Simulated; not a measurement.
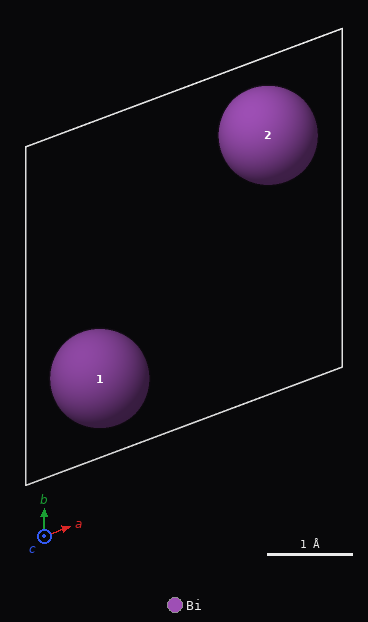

**Figure 1.** The input geometry (ball-and-stick view of the reduced cell, along the c axis; atoms are numbered from 1 in the order of the input). Near neighbours in the crystal (not all of them lie inside the picture): Bi has 3 Bi at 3.06 to 3.08 Å.

Field-gradient calculation of Bi

Bi (P-1, 2 atoms in the cell), computed with DFT, LDA, PAW with the program's default frozen-core files, scalar-relativistic, no spin polarisation.

The structure derives from an entry of the Crystallography Open Database. It belongs to a series of runs on one base structure; here: equal xy, yz and zx shear strains of -1 %, PAW files. Figures and captions count atoms from 1; the log counts them from 0 in places.

The input:
```yaml
crystal:
  lattice:
    - [2.2466680935, 1.2811819778, 3.9360734167]
    - [-2.2993312633, 1.3039119746, 3.9588034135]
    - [-0.0066468302, -2.6444039523, 3.9671231698]
  atoms:
    - { symbol: Bi, position: [0.23389, 0.23389, 0.23389] }
    - { symbol: Bi, position: [0.76611, 0.76611, 0.76611] }
kpoints:
  mp_grid: { grid: [11, 11, 11] }
scf:
  occupations: { method: fermi_dirac, width: 0.03 }
hamiltonian:
  xc: lda
  pseudopotentials: { kind: paw }
output:
  forces: true
  stress: true
  eigenvalues: true
  efg: { contact_densities: true }
  write_density: true
  write_potential: true
  elf: true
  volumetric_format: npy
```

Machine: 1 thread of Intel Xeon (Granite Rapids), 64 GiB of memory available, shared host.

Launch command:
```bash
dft run input.yaml --threads 1 --pin off --max-ram 3072MiB --backend cpu --events-out ev --progress --plain --runs-dir out
```

Output:
```
Bi: output.efg is read without spin–orbit coupling, which moves field gradients at and beside such atoms by some per cent and up to a factor of two; PAW files take it under magnetization.noncollinear and magnetization.spin_orbit
Engine: dft, x86_64-unknown-linux-gnu
Pseudopotentials: kind: paw
Pseudopotential: Bi, paw, valence charge 15, recommended cutoff 420 eV (normal), Bi.paw
Functional definition: SPW92
  exchange = slater_x
  correlation = pw_c
Crystal: 2 atoms, lattice volume = 70.761 Å³
Basis set: ecut = 420 eV, 1375 PW (Γ)
Bands: 19, of which v1, the nominal top of the filled ones, is band 15 counted from 1 (14 counted from 0)
Symmetry: 2 space group operations
Space group: P-1 (ITA 2), of the structure as read, at distance tolerance 4.1e-5 Å
k-points: 666 of 1331
Non-local potential: Bi, projectors of the file, l = 0: 2, l = 1: 2, l = 2: 2, l = 3: 2
PAW form: soft (Blöchl's): semilocal exchange-correlation on the pseudo side does not see the compensation charge
PAW frozen core: Bi, regenerated for the run's functional, and the local potential with it (the file was generated under x = pbe(κ = 0.804, μ = 0.2195149727645171), c = pbe(β = 0.06672455060314922))
PAW one-centre angular grid: Bi, 590 points (default); XC on 64 Gauss nodes
Initial density: superposition of atomic densities (neutral atoms: chi_scale 0, normalization atom), corrected by the library's trained network
Initial wavefunctions: pseudopotential atomic-orbital guess
Functional: x = slater, c = lda
SCF iter   1: F=—  HF=-24171.703131 eV  |F-HF|=—  |Δ(HF+E_count)|=         —  Δρ=3.24e-3  dr2=3.83e-3  ethr=1.77e-3  ⟨swp⟩=6.5  Hψ=64015  notcnv=0
preconditioner: auto → none  [insulator: Δε(μ)=0.121 eV  Ē_g=20.217 eV  σ=0.030 eV  W_gap=0.52  n_scr=14 (ndim 8)  ℏωp=24.2 eV  f_vac=0.004  D(μ)=0.21/eV (n_scr^D=0)  ε∞_Penn≈2.4]
SCF iter   2: F=—  HF=-24171.702114 eV  |F-HF|=—  |Δ(HF+E_count)|=   1.02e-3  Δρ=1.20e-3  dr2=4.60e-4  ethr=1.28e-5  ⟨swp⟩=2.4  Hψ=29887  notcnv=0
SCF iter   3: F=—  HF=-24171.702131 eV  |F-HF|=—  |Δ(HF+E_count)|=   1.69e-5  Δρ=3.20e-4  dr2=6.52e-5  ethr=1.53e-6  ⟨swp⟩=2.7  Hψ=22706  notcnv=0
SCF iter   4: F=—  HF=-24171.702121 eV  |F-HF|=—  |Δ(HF+E_count)|=   9.35e-6  Δρ=8.09e-5  dr2=2.02e-6  ethr=2.17e-7  ⟨swp⟩=2.0  Hψ=22647  notcnv=0
iter 5 did not close the SCF: its close was put off for the readings that it lacked (scf_convergence_deferred on its scf_iter line)
SCF iter   5: F=-24171.702122 eV  HF=-24171.702122 eV  |F-HF|=2.56e-9  |Δ(HF+E_count)|=   8.85e-7  Δρ=9.57e-6  dr2=4.22e-8  ethr=6.73e-9  ⟨swp⟩=2.0  Hψ=22656  notcnv=0
SCF iter   6: F=-24171.702122 eV  HF=-24171.702122 eV  |F-HF|=8.08e-10  |Δ(HF+E_count)|=   2.70e-9  Δρ=1.43e-6  dr2=1.16e-9  ethr=1.41e-10  ⟨swp⟩=6.9  Hψ=82735  notcnv=0
SCF 1 converged in 6 iterations: F = -24171.702122 eV  dr2 = 1.16e-9
  greatest PAW one-centre occupation: 0.988 electrons in one spin orbital (limit 2), on the Bi atom at site 1 (counted from 0), in its partial waves of l = 2
SCF converged after 6 iterations
Free energy (F): -24171.702122 eV
Harris-Foulkes:  -24171.702122 eV  (|F-HF|=8.08e-10)
Internal energy: -24171.701484 eV  (E = F + TS)
E sigma→0 (E₀):  -24171.701803 eV
Entropy (-TS):   -0.000639 eV (-0.319 meV/atom)
Fermi energy:    9.258757 eV
--- Per-component energies (eV) ---
  E_band       = -228.188766
  E_kinetic    = 606.728773
  E_local      = -3132.436114  (includes V_loc(G=0)·N_el)
  E_nonlocal   = 1126.528111
  E_hartree    = 1019.166448
  E_xc         = -300.796351
  E_vxc        = -289.061090  (∫ρ·V_xc dr)
  E_paw        = -20705.827077  (= ΣΔE_a)
  E_vpaw       = -578.279021  (= ΣTr[D̂ρ^β])
  E_aug_tail   = -0.001052  (compensation charges beyond the density's cutoff)
  E_ewald      = -2785.054453
  E_core_change = -0.009770  (= ΣΔE_core)
  E_smearing   = -0.000639  (= −TS)
  E_closure    = 0.000000  (closes the sum)
  Σ components = -24171.702122   (vs F -24171.702122, Δ=0.00e0)
--- Forces (eV/Å), atoms counted from 1 ---
  atom   1  Bi     0.02920267     0.05724878     0.03814474
  atom   2  Bi    -0.02920267    -0.05724878    -0.03814474
  max |Σ_I F_I| component: 0.00e0 eV/Å
--- Stress (GPa, compression-positive) ---
       -2.112305       0.100080       0.216059
        0.100080      -1.679762       0.436930
        0.216058       0.436930      -1.718715
  P = ⅓ Tr σ = -1.8369 GPa (-18.369 kbar)
--- PAW observables at the nuclei: V_zz in 10²¹ V/m², potentials from the cell's mean, atoms counted from 1 ---
  atom   1  Bi V_zz =    -3.734273   η = 0.2484   by run symmetry: allowed
            electrostatic potential = -17830.636588 V   contact ρ = 17837503.857571 e/Å³
  atom   2  Bi V_zz =    -3.734273   η = 0.2484   by run symmetry: allowed
            electrostatic potential = -17830.636588 V   contact ρ = 17837503.857571 e/Å³
--- Band table (eV; the first three rows and the last of 666) ---
  k-point 0: bands = ["-13.5198", "-13.5102", "-13.3630", "-13.3605", "-13.3436", "-13.1764", "-13.1662", "-13.1637", "-13.0485", "-13.0403", "-3.8109", "1.7160", "7.8167", "8.0095", "8.1674", "11.7604", "12.1501", "12.2972", "14.9663"]
  k-point 1: bands = ["-13.5121", "-13.5044", "-13.3591", "-13.3567", "-13.3399", "-13.1798", "-13.1691", "-13.1677", "-13.0547", "-13.0488", "-3.7343", "1.5382", "7.8446", "8.0310", "8.1504", "11.6105", "11.9160", "12.0000", "14.5851"]
  k-point 2: bands = ["-13.4898", "-13.4877", "-13.3508", "-13.3438", "-13.3284", "-13.1919", "-13.1794", "-13.1757", "-13.0737", "-13.0714", "-3.5064", "1.0534", "7.8764", "8.1148", "8.1372", "10.9705", "11.4556", "11.5439", "14.3655"]
  k-point 665: bands = ["-13.4220", "-13.3623", "-13.3278", "-13.2861", "-13.2769", "-13.2467", "-13.2419", "-13.2096", "-13.1774", "-13.1415", "-1.9154", "-1.1708", "7.1209", "7.9263", "8.3790", "9.7204", "10.5021", "10.7295", "16.4160"]
```

File v_z.tsv:
```
# z_ang	v_es[eV]	v_tot[eV]
# format = dft-planar-average/11
# xc	lda
# density_cutoff_ev	1680
# datasets	Bi=:simpson_from_first_knot:soft:shift=-2840333
# lattice	2.246668093	1.281181978	3.936073417
# lattice	-2.299331263	1.303911975	3.958803414
# lattice	-0.006646830	-2.644403952	3.967123170
# sites	2
# site	83	-0.013872016	-0.013872016	2.774403180
# site	83	-0.045437984	-0.045437984	9.087596820
0.000000	6.722195e0	-2.801097e0
0.148991	6.397184e0	-3.158339e0
0.297981	5.492121e0	-4.145161e0
0.446972	4.221528e0	-5.514423e0
0.595963	2.880838e0	-6.942929e0
0.744953	1.722670e0	-8.165888e0
0.893944	9.082647e-1	-9.017771e0
1.042935	5.160617e-1	-9.411238e0
1.191926	5.702656e-1	-9.311484e0
1.340916	1.076101e0	-8.713828e0
1.489907	2.019230e0	-7.643531e0
1.638898	3.330400e0	-6.178194e0
1.787888	4.857494e0	-4.472866e0
1.936879	6.362671e0	-2.776103e0
2.085870	7.583363e0	-1.379319e0
2.234860	8.339217e0	-5.000891e-1
2.383851	8.586486e0	-2.088199e-1
2.532842	8.339217e0	-5.000891e-1
2.681832	7.583363e0	-1.379319e0
2.830823	6.362671e0	-2.776103e0
2.979814	4.857494e0	-4.472866e0
3.128804	3.330400e0	-6.178194e0
3.277795	2.019230e0	-7.643531e0
3.426786	1.076101e0	-8.713828e0
3.575777	5.702656e-1	-9.311484e0
3.724767	5.160617e-1	-9.411238e0
3.873758	9.082647e-1	-9.017771e0
4.022749	1.722670e0	-8.165888e0
4.171739	2.880838e0	-6.942929e0
4.320730	4.221528e0	-5.514423e0
4.469721	5.492121e0	-4.145161e0
4.618711	6.397184e0	-3.158339e0
```

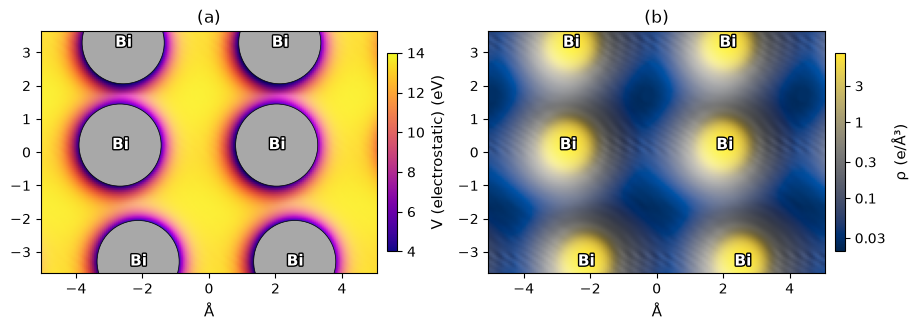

**Figure 2.** (a) electrostatic potential (local pseudopotential plus Hartree) felt by an electron; (b) valence electron density on the (11̄0) plane of the conventional cell. Grey discs, where drawn, cover atomic cores. Atoms in the plane: Bi. Bi–Bi (3.08 Å): the density is about 0.28 e/Å³ at the midpoint. Away from the nuclei the density in this plane falls to 0.02 e/Å³ at its lowest. Outside the cores the potential energy rises away from the atoms and is highest about 2.8 Å from the nearest atoms; outside the discs it spans about 9 eV, and its zero is arbitrary. In a PAW calculation such maps are meaningful between the atoms, not at the nuclei.

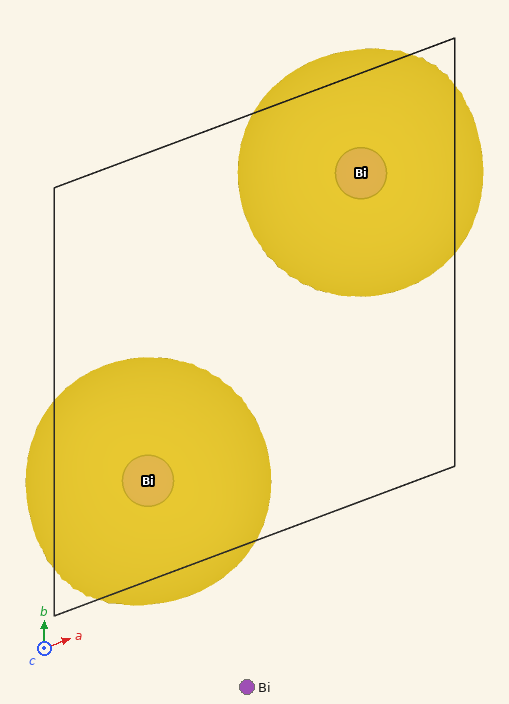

**Figure 3.** Isosurface of the valence electron density at 0.4 e/Å³ (yellow), seen along the c axis. Sticks mark near contacts. The outline is the cell set on symmetry axes. At this value the density breaks into separate islands; it holds about 75 % of the electrons treated as valence (semicore included). It is pinched off along the Bi–Bi (3.06 Å) contacts. On the grid the lowest density along these lines, outside the cores, is 0.29 e/Å³ (Bi–Bi, 3.06 Å).

Summary:

| quantity | value |
| --- | --- |
| outcome | converged |
| space group (tolerance 0.01 Å) | P-1 (2) |
| electrons treated | 30 |
| free energy | −24171.7021 eV |
| Fermi energy | 9.259 eV |
| pressure | −1.84 GPa |
| field gradient V_zz (10²¹ V/m²) | Bi −3.73, Bi −3.73 |
| largest force (length of the vector) | 0.075 eV/Å |
| wall time | 28 s |
| peak memory | 0.94 GiB |

Remarks:

The program warns: the field gradients leave out spin–orbit coupling. Spin–orbit coupling is left out, which matters for Bi.
